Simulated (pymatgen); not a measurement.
# Two forms of KScS₂O₈ told apart by their powder lines

KScS₂O₈ is shown here in two structures: trigonal P321 with a = 5.041 Å and c = 8.662 Å, and monoclinic C2/m with a = 8.541 Å, b = 5.369 Å, c = 8.183 Å and β = 94.7°; both cells were computed by DFT. Both are simulations from the crystal structure: Cu Kα radiation (1.5418 Å), from 0° to 40°, kinematic theory, the atoms at rest. Lines under 1 % of the strongest are left out.

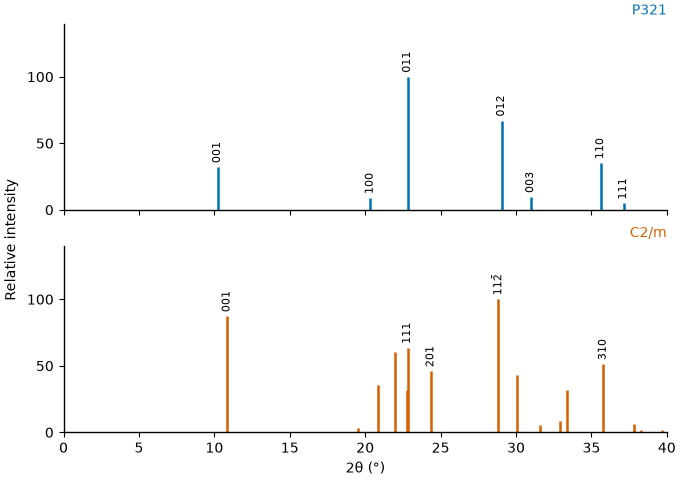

A line at 10.21° (32 %) points to P321: C2/m has none within 0.6° of it. A line at 10.85° (87 %) points to C2/m: P321 has none within 0.6° of it. The P321 form takes 15.9 Å³ an atom, the C2/m form 15.6 Å³. The simulation doesn't tell which of the two is stable.

What the underlying runs cost (pymatgen, X-ray powder pattern, KScS2O8): 2 runs, 1.2 s each, on 1 thread of Arm Neoverse V2, shared host.
